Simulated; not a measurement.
# Second-order quadrupolar lines: ³⁹K in KSO₂F

KSO₂F in the monoclinic space group P2₁/m. The field gradients at the nuclei come from a PBEsol calculation by the program. ³⁹K has spin 3/2. Drawn is its central transition under fast spinning, to second order in the quadrupolar coupling, with 4.0 ppm of broadening; dotted lines mark the isotropic shift.

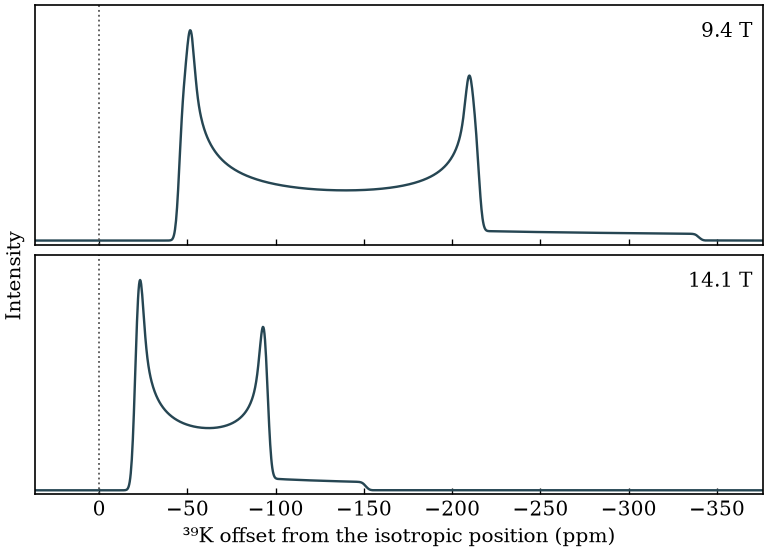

| site | neighbours | atoms in the computed cell | C_Q (MHz) | η |
| --- | --- | --- | --- | --- |
| K | three F and six O at 2.82 to 3.11 Å | 2 | 1.38 | 0.03 |

One site gives one such line: its steps and horns come from crystallites in all orientations, not from several sites. The second-order effect pulls the line to the right of its isotropic position, the centre of gravity of K by 135.9 ppm at 9.4 T and by 60.4 ppm at 14.1 T. In ppm it falls with the square of the field, so the line also narrows by the same factor, 2.2.

Measured cost: 1.5 s on 4 threads of Arm Neoverse V1, shared host (SCF and fields at the nuclei, PBEsol, KSO2F, 10 atoms, k-mesh 4×3×3, cutoff 420 eV).
